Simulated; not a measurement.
# Charge states of V_N–V_Be in Be₃N₂

A pair of an N vacancy and a Be vacancy (V_N–V_Be) in Be₃N₂ (P6₃/mmc), in a supercell of 120 atoms. The total energies were computed with PBEsol. Zero on the horizontal axis is the valence edge.

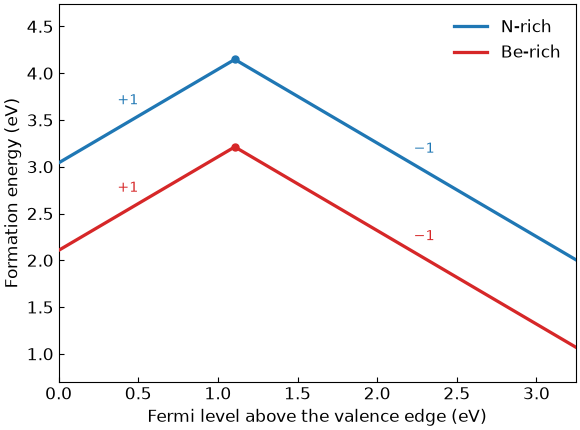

As the Fermi level rises through the gap, the lowest state goes +1 → −1. The transition level is ε(+1/−1) = 1.11 eV above the valence edge. 0 is never the lowest state: the defect goes from +1 straight to −1, which is called negative-U behaviour. Going from N-rich to Be-rich conditions lowers all formation energies by 0.94 eV and leaves the transition levels where they are. Each limit is set by that element alone; where another compound of these elements is stable, the true range is narrower. Charge states from +2 to −1 were run. In charge state +2 carriers would sit in a band of the host, so it is left out. The corrections for finite cell size reach 0.35 eV. PBEsol gives a gap of 3.25 eV, probably less than the measured one, and it can misplace deep levels by several tenths of an eV. The host's structure is taken as given; whether Be₃N₂ has it at room conditions isn't tested.

Measured cost of this study's runs, whether or not they are used above, all on 4 threads of Arm Neoverse V1, shared host:

| run | level | formula | atoms | charge | k-mesh | cutoff | runs | wall time |
| --- | --- | --- | --- | --- | --- | --- | --- | --- |
| relaxation of atoms | PBEsol | Be71N47 | 118 | -1 to +1 | 1×1×1 | 420 eV | 2 | 72 s to 1.9 min each |
| relaxation of atoms | PBEsol, spin-polarised | Be71N47 | 118 | -1 to +2 | 1×1×1 | 420 eV | 4 | 3.1 to 5.9 min each |
| relaxation of atoms | PBEsol | Be3N2 | 30 | 0 | 2×2×1 | 420 eV | 1 | 2.3 s |
| SCF and bands | PBEsol | Be3N2 | 10 | 0 | 11×11×3 | 420 eV | 2 | 2.6 s each |
| SCF, from a saved state | PBEsol | Be71N47 | 118 | -1 to +1 | 2×2×2 | 420 eV | 2 | 1.7 to 1.9 min each |
| SCF, from a saved state | PBEsol, spin-polarised | Be71N47 | 118 | 0 | 2×2×2 | 420 eV | 5 | 3.8 to 4.1 min each |
| SCF and fields at the nuclei, from a saved state | PBEsol, spin-polarised | Be71N47 | 118 | -1 to +2 | 2×2×2 | 420 eV | 4 | 4.1 to 4.8 min each |
| SCF | PBEsol | Be3N2 | 30 | 0 | 4×4×2 | 420 eV | 1 | 3 s |
| place-levels (post-processing) | PBEsol | Be71N47 | 118 | 0 | – | – | 1 | 1.1 s |

Each time is that of one step. Some steps read the files of earlier runs, which need not all be listed here.
